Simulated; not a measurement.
Consider NaNiO2, space group R-3m.

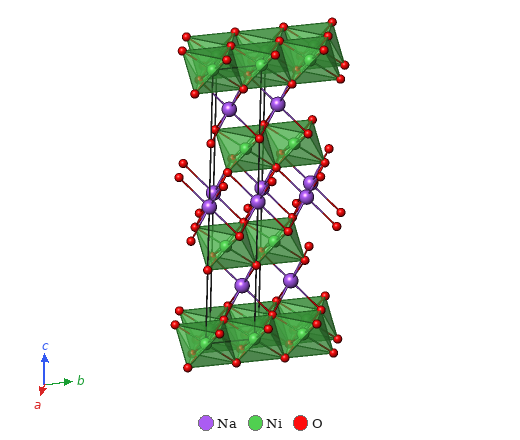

The structure (sodium purple, nickel green, oxygen red). 1×2×1 conventional cells are drawn. Some periodic images of atoms are drawn too.

```xyz
4
Lattice="1.4726 0.8502 5.1728 -1.4726 0.8502 5.1728 0.0000 -1.7004 5.1728" Properties=species:S:1:pos:R:3 pbc="T T T"
Na    0.0000    0.0000    7.7593
Ni    0.0000    0.0000    0.0000
O     0.0000    0.0000    4.1740
O     0.0000    0.0000   11.3446
```

Computed with an electronic-structure code: PBEsol with U = 8.4 eV on Ni d; plane-wave spin-polarised DFT, collinear, default PAW files, exchange couplings from one run's states. Settings: cutoff 420 eV, 10×10×10 k-mesh, Fermi-Dirac occupations, smearing width 0.05 eV, search for lower states off, 10×10×10 mesh for the sums, bands up to c30, PAW set soft 2, starting moments 0 1.2 0 0 μB. The run is spin-polarised. Functional: PBEsol with U = 8.4 eV on Ni d. Couplings at constrained moments. The cell is a computed entry of a database, at its computed volume; whether it is the phase that this substance takes at low temperature was not checked, so the results belong to this structure alone. Left out of this account: 1 Monte Carlo run that failed a check (kept pairs that miss the full mean field or do not join the spins in all directions, a cold end out of equilibrium, or a doubtful anisotropy). The program's own search for lower states was off in the run that this rests on. This state has no gap, for one spin at least.

Adiabatic magnons with no anisotropy gap and no damping.

Q: Give the magnon branches at this level of theory.

Without anisotropy a common turn of all spins costs nothing, so the lowest branch starts at zero at Γ. It rises as q², as in a ferromagnet. On this path the spectrum ends at 380 meV (between H0 and L). No branch goes negative on this path.

Magnon branches along the path, in meV:

```csv
point,branch 1
Γ,0.0
T,41.4
H2,374.1
H0,374.1
L,211.3
Γ,0.0
S0,377.6
```

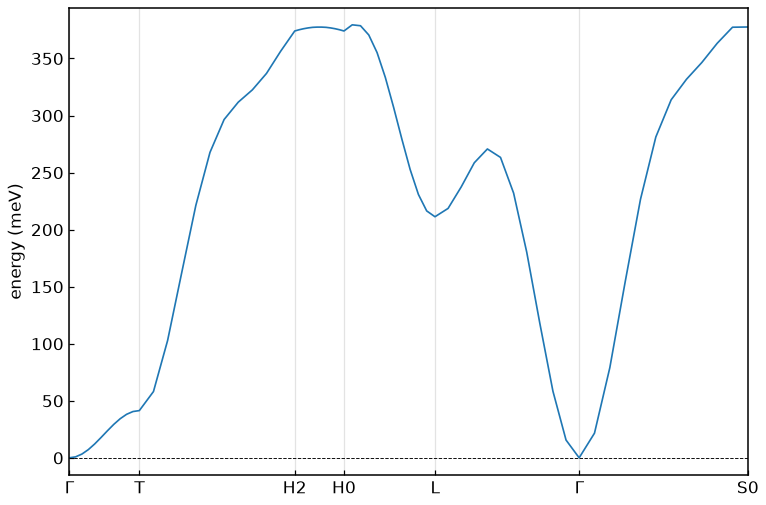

Magnon branches along the path.

Cost of the run (SCF, exchange couplings and bands, from a saved state, PBEsol+U, spin-polarised, NaNiO2, 4 atoms, k-mesh 10×10×10, cutoff 420 eV): 4.9 min of wall time on 4 threads of Arm Neoverse N1, shared host. The earlier runs whose files it reads are not counted.

[Logs and program files are shortened in this print: banners, set-up blocks, solver, clock and traceback lines can be left out without a mark of their own.]

[Logs are printed without paths, hosts, clocks, repeated set-up lines and the standing remarks that a program may print on its own settings, such as how far it seeks lower states.]

[Hosts, paths, dates, database ids (printed as entryN), source tags and the programs' standing remarks are cut or masked in the printed files.]

[Where a cell is said to come from a database of computed structures, the database is the Materials Project.]
